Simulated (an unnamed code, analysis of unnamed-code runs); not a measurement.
## Charge state 0 of V_Li in LiCl (Fm-3m)

Wanted: the geometry of V_Li at charge 0 in LiCl (Fm-3m), and the states that it brings. We take a cell of 54 host atoms with 1 Li taken out.

Calculated with the unnamed code; plane-wave PAW DFT, PBE; relaxation and single points of a defect supercell.

**1. Set-up**

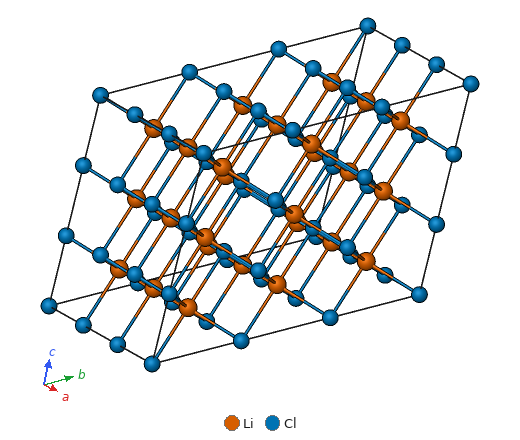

The cell as given, slightly off an axis (lithium orange, chlorine blue). Bonds to atoms that aren't drawn are left out. Some periodic images of atoms are drawn too.

The cell holds 53 atoms: 26 Li and 27 Cl. Cell: a = 10.923 Å, b = 10.923 Å, c = 10.923 Å, α = 60.0°, β = 60.0°, γ = 60.0°. It derives from LiCl (space group Fm-3m). Nearest the centre at fractional (0.667, 0.667, 0.333): Cl28 at 2.57 Å, Cl32 at 2.57 Å, Cl44 at 2.57 Å, Cl34 at 2.57 Å, Cl46 at 2.57 Å, Cl50 at 2.57 Å, Li45 at 3.64 Å, Li47 at 3.64 Å.

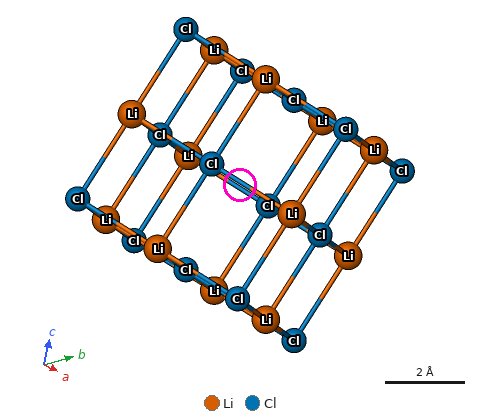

The atoms within 5 Å of the centre. A ring marks the centre wherever it is empty.

Screening for the image-charge correction: ε∞ = 3.15, ε0 = 9.35, computed on the host (DFPT, PBEsol, on the LDA cell), and a cell off the functional's own equilibrium shifts the ionic part.

The cell's shortest repeat is 10.9 Å.

The run is spin-polarised, with the moment locked to 1 μB.

**2. Relaxing the atoms, PBE**

Each atom starts 0.05 Å or so off its site in a random direction: a symmetric start keeps its symmetry, and would miss off-centre moves and Jahn–Teller distortions. Forces are taken at the zone centre alone. The electron count is odd, so at least one spin is unpaired; this run locks the moment at 1 μB.

q0_M1.relax_smeared/input.yaml reads:

```yaml
crystal:
  lattice:
    - [0.0, 7.72382158, 7.72382158]
    - [7.72382158, 0.0, 7.72382158]
    - [7.72382158, 7.72382158, 0.0]
  atoms:
    - { symbol: Li, position: [0.0, 0.0, 0.0] }
    - { symbol: Cl, position: [0.16666667, 0.16666667, 0.16666667] }
    - { symbol: Li, position: [0.0, 0.0, 0.33333333] }
    - { symbol: Cl, position: [0.16666667, 0.16666667, 0.5] }
    - { symbol: Li, position: [0.0, 0.0, 0.66666667] }
    - { symbol: Cl, position: [0.16666667, 0.16666667, 0.83333333] }
    - { symbol: Li, position: [0.0, 0.33333333, 0.0] }
    - { symbol: Cl, position: [0.16666667, 0.5, 0.16666667] }
    - { symbol: Li, position: [0.0, 0.33333333, 0.33333333] }
    - { symbol: Cl, position: [0.16666667, 0.5, 0.5] }
    - { symbol: Li, position: [0.0, 0.33333333, 0.66666667] }
    - { symbol: Cl, position: [0.16666667, 0.5, 0.83333333] }
    - { symbol: Li, position: [0.0, 0.66666667, 0.0] }
    - { symbol: Cl, position: [0.16666667, 0.83333333, 0.16666667] }
    - { symbol: Li, position: [0.0, 0.66666667, 0.33333333] }
    - { symbol: Cl, position: [0.16666667, 0.83333333, 0.5] }
    - { symbol: Li, position: [0.0, 0.66666667, 0.66666667] }
    - { symbol: Cl, position: [0.16666667, 0.83333333, 0.83333333] }
    - { symbol: Li, position: [0.33333333, 0.0, 0.0] }
    - { symbol: Cl, position: [0.5, 0.16666667, 0.16666667] }
    - { symbol: Li, position: [0.33333333, 0.0, 0.33333333] }
    - { symbol: Cl, position: [0.5, 0.16666667, 0.5] }
    - { symbol: Li, position: [0.33333333, 0.0, 0.66666667] }
    - { symbol: Cl, position: [0.5, 0.16666667, 0.83333333] }
    - { symbol: Li, position: [0.33333333, 0.33333333, 0.0] }
    - { symbol: Cl, position: [0.5, 0.5, 0.16666667] }
    - { symbol: Li, position: [0.33333333, 0.33333333, 0.33333333] }
    - { symbol: Cl, position: [0.5, 0.5, 0.5] }
    - { symbol: Li, position: [0.33333333, 0.33333333, 0.66666667] }
    - { symbol: Cl, position: [0.5, 0.5, 0.83333333] }
    - { symbol: Li, position: [0.33333333, 0.66666667, 0.0] }
    - { symbol: Cl, position: [0.5, 0.83333333, 0.16666667] }
    - { symbol: Li, position: [0.33333333, 0.66666667, 0.33333333] }
    - { symbol: Cl, position: [0.5, 0.83333333, 0.5] }
    - { symbol: Li, position: [0.33333333, 0.66666667, 0.66666667] }
    - { symbol: Cl, position: [0.5, 0.83333333, 0.83333333] }
    - { symbol: Li, position: [0.66666667, 0.0, 0.0] }
    - { symbol: Cl, position: [0.83333333, 0.16666667, 0.16666667] }
    - { symbol: Li, position: [0.66666667, 0.0, 0.33333333] }
    - { symbol: Cl, position: [0.83333333, 0.16666667, 0.5] }
    - { symbol: Li, position: [0.66666667, 0.0, 0.66666667] }
    - { symbol: Cl, position: [0.83333333, 0.16666667, 0.83333333] }
    - { symbol: Li, position: [0.66666667, 0.33333333, 0.0] }
    - { symbol: Cl, position: [0.83333333, 0.5, 0.16666667] }
    - { symbol: Li, position: [0.66666667, 0.33333333, 0.33333333] }
    - { symbol: Cl, position: [0.83333333, 0.5, 0.5] }
    - { symbol: Li, position: [0.66666667, 0.33333333, 0.66666667] }
    - { symbol: Cl, position: [0.83333333, 0.5, 0.83333333] }
    - { symbol: Li, position: [0.66666667, 0.66666667, 0.0] }
    - { symbol: Cl, position: [0.83333333, 0.83333333, 0.16666667] }
    - { symbol: Cl, position: [0.83333333, 0.83333333, 0.5] }
    - { symbol: Li, position: [0.66666667, 0.66666667, 0.66666667] }
    - { symbol: Cl, position: [0.83333333, 0.83333333, 0.83333333] }
  host:
    repeats: [3, 3, 3]
    atoms:
      - { symbol: Li, position: [0.0, 0.0, 0.0] }
      - { symbol: Cl, position: [0.5, 0.5, 0.5] }
basis:
  ecutwfc: 420
  xc_grid: 2
hamiltonian:
  xc: pbe
  pseudopotentials: { kind: paw, paw: { folder: soft_1 } }
kpoints:
  mp_grid: { grid: [1, 1, 1] }
magnetization:
  spin_polarized: true
  initial_magnetization: 1
  spin_locking: { lock_magnetization: hard }
scf:
  occupations: { method: fermi_dirac, width: 0.01 }
  max_iter: 60
output:
  forces: true
  charged_corrections:
    epsilon: 3.15
    static_epsilon: 9.35
    defect_position: [0.666667, 0.666667, 0.333333]
relax:
  f_tol: 0.01
  max_steps: 80
  random_displacement: { amplitude: 0.05, seed: 8037 }
checkpoint:
  write: "../q0_M1.relax_smeared.run"
  compress: false
  write_wavefunctions: true
  write_every: 100000
```

On the command line:

```bash
dft run input.yaml --threads 4 --pin off --max-ram 7536MiB --backend cpu --events-out ev --progress --plain --runs-dir out
```

Numbers of over 12 decimals in the logs are rounded to 6 here.

Output:

```text
[... repeated set-up lines and file paths are left out, and long positions are rounded to six places ...]
Engine: dft, aarch64-unknown-linux-gnu
Pseudopotentials: kind: paw
Pseudopotential: Li, paw, valence charge 3, recommended cutoff 420 eV (normal), soft_1/Li.paw
Pseudopotential: Cl, paw, valence charge 7, recommended cutoff 420 eV (normal), soft_1/Cl.paw
Functional definition: PBE
  parameter kappa = 0.804
  parameter beta = 0.066725
  exchange = pbe_x(kappa = kappa, mu = beta*pi^2/3)
  correlation = pbe_c(beta = beta)
Crystal: 53 atoms, lattice volume = 921.567 Å³
Basis set: ecut = 420 eV, 18053 PW (Γ), exchange–correlation on 150×150×150 points (8 copies of the dense FFT grid, shifted against one another)
Bands: 187, of which v1, the nominal top of the filled ones, is band 134 counted from 1 (133 counted from 0)
Symmetry: 1 space group operations
k-points: 1
Non-local potential: Li, projectors of the file, l = 0: 3, l = 1: 2, l = 2: 1
Non-local potential: Cl, projectors of the file, l = 0: 2, l = 1: 2, l = 2: 1
PAW form: soft (Blöchl's): semilocal exchange-correlation on the pseudo side does not see the compensation charge
PAW one-centre angular grid: Li, 110 points (default); XC on 96 Gauss nodes
PAW one-centre angular grid: Cl, 110 points (default); XC on 64 Gauss nodes
Initial density: superposition of atomic densities (chi_scale 0.1, normalization cell, long waves kept (reshape's long-wave potential 0.18 eV rms))
Starting moments: Σ|m| = 1 μB on 53 of 53 sites
Initial wavefunctions: pseudopotential atomic-orbital guess
Functional: x = pbe(κ = 0.804, μ = 0.219515), c = pbe(β = 0.066725)
iter 1 solved again at ethr=2.80e-3 eV; its pass at ethr=3.10e-3 eV (dr2=7.48e0 eV) is discarded
SCF iter   1: F=—  HF=-34560.405216 eV  |F-HF|=—  |Δ(HF+E_count)|=         —  Δρ=1.68e-2 (↑1.30e-2 ↓1.68e-2)  dr2=7.52e0  dr2_m=9.42e-2  M=1.000 μB ∫|m|=1.010 μB  β_m=0.30  ethr=2.80e-3  ⟨swp⟩=14.0  Hψ=4559  notcnv=0  defer=25
preconditioner: auto → Kerker (q_TF=auto, 2.219 Å⁻¹)  [metal: Δε(μ)=0.013 eV  Ē_g=12.399 eV  σ=0.010 eV  W_gap=0.31  n_scr=168 (ndim 8)  ℏωp=17.9 eV  f_vac=0.000  D(μ)=45.41/eV (n_scr^D=410)]
spin=Collinear: Kerker preconditioning applied to the charge; magnetization (m = ρ↑ − ρ↓) channel mixes plain (no charge-response kernel on spin).
SCF iter   2: F=—  HF=-34560.801017 eV  |F-HF|=—  |Δ(HF+E_count)|=   3.96e-1  Δρ=1.28e-2 (↑1.00e-2 ↓1.28e-2)  dr2=4.78e0  dr2_m=5.67e-2  M=1.000 μB ∫|m|=1.012 μB  β_m=0.65  ethr=2.80e-3  ⟨swp⟩=2.0  Hψ=434  notcnv=0  defer=76
SCF iter   3: F=—  HF=-34561.279987 eV  |F-HF|=—  |Δ(HF+E_count)|=   4.79e-1  Δρ=1.28e-2 (↑3.92e-3 ↓1.28e-2)  dr2=4.66e0  dr2_m=2.61e-1  M=1.000 μB ∫|m|=1.094 μB  β_m=0.58  ethr=1.79e-3  ⟨swp⟩=3.0  Hψ=537  notcnv=0  defer=76
SCF iter   4: F=—  HF=-34560.902922 eV  |F-HF|=—  |Δ(HF+E_count)|=   3.77e-1  Δρ=1.03e-2 (↑1.52e-3 ↓1.03e-2)  dr2=2.85e0  dr2_m=2.02e-1  M=1.000 μB ∫|m|=1.108 μB  β_m=0.48  ethr=1.74e-3  ⟨swp⟩=2.0  Hψ=451  notcnv=0  defer=88
SCF iter   5: F=—  HF=-34560.717586 eV  |F-HF|=—  |Δ(HF+E_count)|=   1.85e-1  Δρ=8.22e-3 (↑1.39e-3 ↓8.22e-3)  dr2=1.79e0  dr2_m=1.28e-1  M=1.000 μB ∫|m|=1.082 μB  β_m=0.53  ethr=1.07e-3  ⟨swp⟩=1.5  Hψ=289  notcnv=0  defer=88
SCF iter   6: F=—  HF=-34560.580014 eV  |F-HF|=—  |Δ(HF+E_count)|=   1.38e-1  Δρ=6.76e-3 (↑9.29e-4 ↓6.76e-3)  dr2=1.07e0  dr2_m=9.53e-2  M=1.000 μB ∫|m|=1.065 μB  β_m=0.77  ethr=6.70e-4  ⟨swp⟩=2.5  Hψ=380  notcnv=0  defer=88
SCF iter   7: F=—  HF=-34560.563051 eV  |F-HF|=—  |Δ(HF+E_count)|=   1.70e-2  Δρ=4.97e-3 (↑7.70e-4 ↓4.97e-3)  dr2=6.13e-1  dr2_m=4.80e-2  M=1.000 μB ∫|m|=1.045 μB  β_m=0.67  ethr=4.00e-4  ⟨swp⟩=1.5  Hψ=376  notcnv=0  defer=88
SCF iter   8: F=—  HF=-34560.573940 eV  |F-HF|=—  |Δ(HF+E_count)|=   1.09e-2  Δρ=4.88e-3 (↑3.92e-4 ↓4.88e-3)  dr2=5.67e-1  dr2_m=4.94e-2  M=1.000 μB ∫|m|=1.054 μB  β_m=0.72  ethr=2.30e-4  ⟨swp⟩=2.0  Hψ=318  notcnv=0  defer=88
SCF iter   9: F=—  HF=-34560.568743 eV  |F-HF|=—  |Δ(HF+E_count)|=   5.20e-3  Δρ=4.22e-3 (↑3.72e-4 ↓4.22e-3)  dr2=3.38e-1  dr2_m=3.55e-2  M=1.000 μB ∫|m|=1.045 μB  β_m=0.52  ethr=2.12e-4  ⟨swp⟩=1.5  Hψ=287  notcnv=0  defer=88
SCF iter  10: F=—  HF=-34560.552864 eV  |F-HF|=—  |Δ(HF+E_count)|=   1.59e-2  Δρ=3.73e-3 (↑1.99e-4 ↓3.73e-3)  dr2=3.53e-1  dr2_m=2.92e-2  M=1.000 μB ∫|m|=1.038 μB  β_m=0.53  ethr=1.26e-4  ⟨swp⟩=2.0  Hψ=386  notcnv=0  defer=88
SCF iter  11: F=—  HF=-34560.547041 eV  |F-HF|=—  |Δ(HF+E_count)|=   5.82e-3  Δρ=2.69e-3 (↑2.27e-4 ↓2.69e-3)  dr2=1.87e-1  dr2_m=1.48e-2  M=1.000 μB ∫|m|=1.032 μB  β_m=0.45  ethr=1.26e-4  ⟨swp⟩=1.5  Hψ=299  notcnv=0  defer=88
SCF iter  12: F=—  HF=-34560.546352 eV  |F-HF|=—  |Δ(HF+E_count)|=   6.89e-4  Δρ=2.04e-3 (↑1.67e-4 ↓2.04e-3)  dr2=9.97e-2  dr2_m=8.43e-3  M=1.000 μB ∫|m|=1.030 μB  β_m=0.42  ethr=7.02e-5  ⟨swp⟩=2.0  Hψ=288  notcnv=0  defer=88
SCF iter  13: F=—  HF=-34560.542030 eV  |F-HF|=—  |Δ(HF+E_count)|=   4.32e-3  Δρ=1.20e-3 (↑9.19e-5 ↓1.20e-3)  dr2=3.65e-2  dr2_m=2.96e-3  M=1.000 μB ∫|m|=1.028 μB  β_m=0.53  ethr=3.73e-5  ⟨swp⟩=1.0  Hψ=286  notcnv=0  defer=88
SCF iter  14: F=—  HF=-34560.540652 eV  |F-HF|=—  |Δ(HF+E_count)|=   1.38e-3  Δρ=4.31e-4 (↑6.65e-5 ↓4.31e-4)  dr2=4.07e-3  dr2_m=4.08e-4  M=1.000 μB ∫|m|=1.027 μB  β_m=0.48  ethr=1.37e-5  ⟨swp⟩=1.0  Hψ=286  notcnv=0  defer=88
[...]
SCF iter  19: F=—  HF=-34560.540321 eV  |F-HF|=—  |Δ(HF+E_count)|=   3.04e-6  Δρ=2.10e-5 (↑7.11e-6 ↓2.10e-5)  dr2=9.88e-6  dr2_m=9.26e-7  M=1.000 μB ∫|m|=1.028 μB  β_m=0.46  ethr=3.95e-8  ⟨swp⟩=1.0  Hψ=286  notcnv=0  defer=88
SCF iter  20: F=—  HF=-34560.540320 eV  |F-HF|=—  |Δ(HF+E_count)|=   1.70e-7  Δρ=1.03e-5 (↑3.65e-6 ↓1.03e-5)  dr2=2.26e-6  dr2_m=2.80e-7  M=1.000 μB ∫|m|=1.028 μB  β_m=0.51  ethr=9.36e-10  ⟨swp⟩=3.0  Hψ=1009  notcnv=0
SCF iter  21: F=—  HF=-34560.540321 eV  |F-HF|=—  |Δ(HF+E_count)|=   3.12e-7  Δρ=1.50e-5 (↑1.46e-6 ↓1.50e-5)  dr2=5.66e-6  dr2_m=4.87e-7  M=1.000 μB ∫|m|=1.028 μB  β_m=0.36  ethr=8.47e-10  ⟨swp⟩=3.0  Hψ=824  notcnv=0  recentre
SCF iter  22: F=—  HF=-34560.540321 eV  |F-HF|=—  |Δ(HF+E_count)|=   1.91e-7  Δρ=4.34e-6 (↑1.15e-6 ↓4.34e-6)  dr2=4.18e-7  dr2_m=4.65e-8  M=1.000 μB ∫|m|=1.028 μB  β_m=0.38  ethr=8.47e-10  ⟨swp⟩=2.0  Hψ=818  notcnv=0
SCF iter  23: F=-34560.540320 eV  HF=-34560.540321 eV  |F-HF|=4.03e-8  |Δ(HF+E_count)|=   6.01e-9  Δρ=1.64e-6 (↑4.95e-7 ↓1.64e-6)  dr2=5.87e-8  dr2_m=6.00e-9  M=1.000 μB ∫|m|=1.028 μB  ethr=1.57e-10  ⟨swp⟩=2.5  Hψ=662  notcnv=0
SCF 1 converged in 23 iterations: F = -34560.540320 eV  dr2 = 5.87e-8
  greatest PAW one-centre occupation: 1.000 electrons in one spin orbital (limit 2), on the Li atom at site 18 (counted from 0), in its partial waves of l = 0
relax step   1: F+E_penalty+E_count = -34560.54032048 eV  Δ(F+E_penalty+E_count) = +0.000e0 eV  max|allowed force component| = 3.529e-1 eV/Å  Δτ_max = 0.0000 Å  (23 SCF iters, dr2 threshold 2.50e-6 eV, accepted)
[...]
relax step   2: F+E_penalty+E_count = -34560.73812422 eV  Δ(F+E_penalty+E_count) = -1.978e-1 eV  max|allowed force component| = 1.380e-1 eV/Å  Δτ_max = 0.1944 Å  (13 SCF iters, dr2 threshold 7.78e-6 eV, accepted)
relax step   3: F+E_penalty+E_count = -34560.82275091 eV  Δ(F+E_penalty+E_count) = -8.463e-2 eV  max|allowed force component| = 3.036e-2 eV/Å  Δτ_max = 0.0870 Å  (12 SCF iters, dr2 threshold 1.19e-6 eV, accepted)
[...]
relax step   4: F+E_penalty+E_count = -34560.82462993 eV  Δ(F+E_penalty+E_count) = -1.879e-3 eV  max|allowed force component| = 5.007e-3 eV/Å  Δτ_max = 0.0150 Å  (11 SCF iters, accepted)
NSCF: frozen V_eff on 1 k-points
the band table was solved once a step of the walk had ended and its energy, with any forces and stress, was formed, with the checks that follow a solve (2127 applications of the Hamiltonian). They found nothing against the state; [...]
SCF converged after 11 iterations
Stability checked in part: among states of this total moment the steps that led to this state did not find it unstable. No probe was made; neither looks for a lower state of another moment (fixed_total_moment; see scf.lower_state_search)
Magnetization: 1.0000 μB (134.0000 up, 133.0000 down)
Absolute magnetization: 1.0255 μB (∫|ρ↑−ρ↓|, with the PAW one-centre terms)
Spin contamination: 0.0001 ħ² per cell (⟨S²⟩ above its minimum at these occupations)
Per-site moments (μB) at R_I (Å): [(0.000580483, 1.018888), (0.025434, 1.057062), (0.00022766, 1.056738), [... 50 left out ...]
Free energy (F): -34560.824630 eV
Harris-Foulkes:  -34560.824630 eV  (|F-HF|=1.85e-9)
Internal energy: -34560.805226 eV  (E = F + TS)
E sigma→0 (E₀):  -34560.814928 eV
Entropy (-TS):   -0.019404 eV (-0.366 meV/atom)
Fermi energy:    1.556091 (↑ 4.655991, ↓ 1.556091) eV
--- Per-component energies (eV) ---
  E_band       = -2755.983811
  E_kinetic    = 4574.309610
  E_local      = -8946.915124  (includes V_loc(G=0)·N_el)
  E_nonlocal   = 330.129287
  E_hartree    = 2649.241793
  E_xc         = -3156.553402
  E_vxc        = -3474.654918  (∫ρ·V_xc dr)
  E_paw        = -18425.515131  (= ΣΔE_a)
  E_vpaw       = -537.345431  (= ΣTr[D̂ρ^β])
  E_aug_tail   = 0.009322  (compensation charges beyond the density's cutoff)
  E_ewald      = -11585.511581
  E_smearing   = -0.019404  (= −TS)
  E_closure    = -0.000000  (closes the sum)
  Σ components = -34560.824630   (vs F -34560.824630, Δ=0.00e0)
--- Forces (eV/Å), atoms counted from 1 ---
  atom   1  Li     0.00057255     0.00017327    -0.00000567
  atom   2  Cl    -0.00258232    -0.00244448    -0.00072303
  [... 25 atoms left out ...]
  atom  28  Cl    -0.00109575    -0.00112153    -0.00044790
  [... 3 atoms left out ...]
  atom  32  Cl     0.00037083    -0.00026977    -0.00029065
  atom  33  Li     0.00049333    -0.00024192    -0.00272208
  atom  34  Cl    -0.00010196     0.00058258    -0.00004728
  atom  35  Li     0.00094013     0.00019975    -0.00354612
  [... 8 atoms left out ...]
  atom  44  Cl    -0.00014612     0.00010447    -0.00046494
  atom  45  Li    -0.00205163     0.00042431    -0.00298319
  atom  46  Cl     0.00129145     0.00027814    -0.00000466
  atom  47  Li     0.00058089     0.00128008    -0.00339841
  [... 2 atoms left out ...]
  atom  50  Cl    -0.00134165    -0.00017355    -0.00145068
  [... 3 atoms left out ...]
  max |Σ_I F_I| component: 1.36e-5 eV/Å
--- Band table (eV) ---
  k-point 0 ↑: bands = ["-42.1382", "-42.1381", "-42.1376", "-42.1375", [... 179 left out ...] "11.8931", "11.9007", "11.9012", "11.9015"]
  k-point 0 ↓: bands = ["-42.1383", "-42.1382", "-42.1377", "-42.1376", [... 179 left out ...] "11.9117", "11.9133", "11.9138", "11.9140"]
--- Relaxed structure (4 steps of the walk, 4 accepted, 0 SCFs on fresh bases) ---
  F+E_penalty+E_count = -34560.82462993 eV   max|allowed force component| = 5.007e-3 eV/Å
  atoms:
    - { symbol: Li, position: [-0.000511, -0.000349, 0.000419] }
    - { symbol: Cl, position: [0.166560, 0.166826, 0.167249] }
    [... 25 atoms left out ...]
    - { symbol: Cl, position: [0.493644, 0.493983, 0.506249] }
    [... 3 atoms left out ...]
    - { symbol: Cl, position: [0.493721, 0.839760, 0.160354] }
    - { symbol: Li, position: [0.339604, 0.667003, 0.333102] }
    - { symbol: Cl, position: [0.493679, 0.839759, 0.506216] }
    - { symbol: Li, position: [0.339716, 0.667030, 0.660153] }
    [... 8 atoms left out ...]
    - { symbol: Cl, position: [0.839526, 0.493990, 0.160348] }
    - { symbol: Li, position: [0.666605, 0.340053, 0.333217] }
    - { symbol: Cl, position: [0.839552, 0.493907, 0.506183] }
    - { symbol: Li, position: [0.666752, 0.340009, 0.660090] }
    [... 2 atoms left out ...]
    - { symbol: Cl, position: [0.839566, 0.839779, 0.160426] }
    [... 3 atoms left out ...]
```

It took 53 s on 4 threads of Arm Neoverse V1, shared host; peak memory 1.4 GiB; 3.4 min of CPU time.

Step by step:

| step | energy less that of the first step (eV) | largest force component (eV/Å) |
| --- | --- | --- |
| 1 | 0.0000 | 0.3529 |
| 2 | -0.1978 | 0.1380 |
| 3 | -0.2824 | 0.0304 |
| 4 | -0.2843 | 0.0050 |

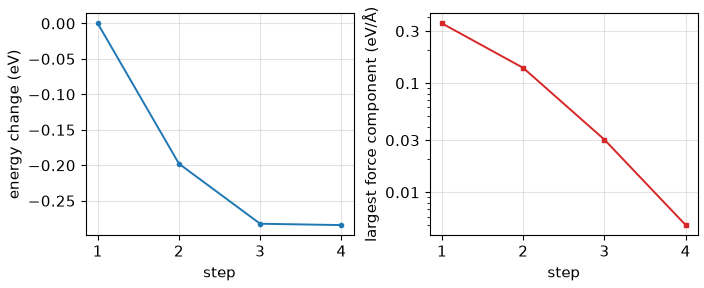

Energy and largest force along the relaxation.

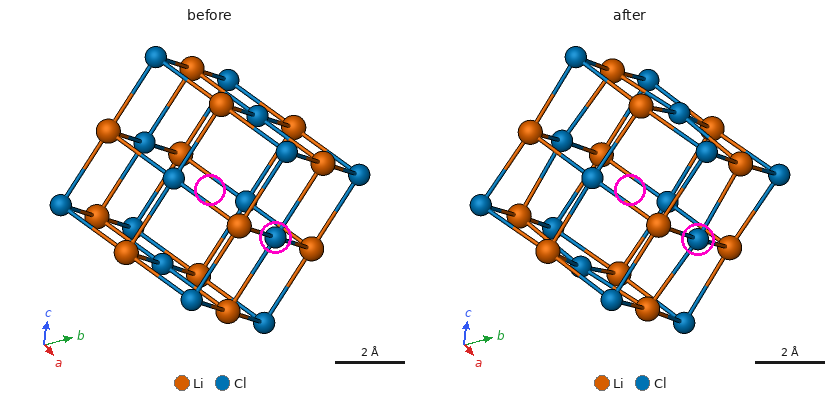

Before and after: the atoms that start within 5 Å of the centre. Cl50, which moves most, is ringed if it is among them. A ring with no atom in it marks the empty centre.

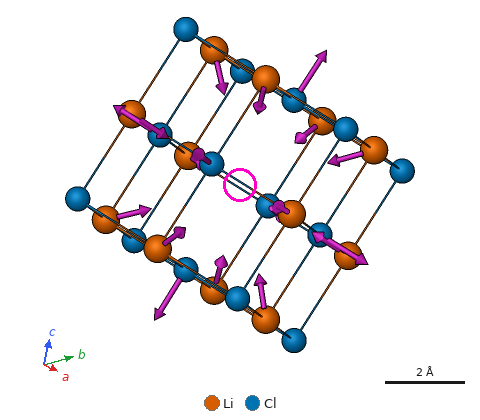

Displacements in the relaxation from the typed sites near the centre, exaggerated; the longest in the cell stands for 0.10 Å. A ring marks the centre wherever it is empty.

The atoms that moved most (Å, from the sites as typed, ahead of the random displacement):

| atom | dx | dy | dz | length |
| --- | --- | --- | --- | --- |
| Cl50 | 0.001 | 0.001 | 0.098 | 0.098 |
| Cl34 | 0.097 | 0.000 | 0.001 | 0.097 |
| Cl46 | 0.000 | 0.097 | 0.001 | 0.097 |
| Cl32 | 0.000 | -0.097 | 0.001 | 0.097 |
| Cl44 | -0.096 | 0.000 | 0.001 | 0.096 |
| Cl28 | 0.001 | 0.000 | -0.096 | 0.096 |
| Li39 | -0.054 | 0.001 | -0.051 | 0.074 |
| Li37 | 0.000 | 0.053 | -0.050 | 0.073 |

The largest force component ends at 0.0050 eV/Å, within the tolerance of 0.01 eV/Å. The energy fell by 0.28 eV, counted from the randomly displaced start.

The atoms nearest to the centre after the run:

| atom | distance (Å) |
| --- | --- |
| Cl44 | 2.670 |
| Cl28 | 2.670 |
| Cl46 | 2.670 |
| Cl32 | 2.672 |
| Cl34 | 2.672 |
| Cl50 | 2.673 |
| Li39 | 3.568 |
| Li9 | 3.568 |
| Li13 | 3.569 |
| Li45 | 3.569 |
| Li47 | 3.569 |
| Li37 | 3.569 |
| Li49 | 3.569 |
| Li15 | 3.570 |
| Li21 | 3.571 |
| Li35 | 3.571 |

[end of part 1 of 2]

[Logs are printed without paths, hosts, clocks, repeated set-up lines and the standing remarks that a program may print on its own settings, such as how far it seeks lower states.]

[Hosts, paths, dates, database ids (printed as entryN), source tags and the programs' standing remarks are cut or masked in the printed files.]

[A defect's name tells the site on which it was built; relaxed atoms can leave that site.]

[For some hosts the program warned that the k-mesh of the response run may be too coarse for force constants and the static dielectric constant; such warnings are not shown here.]
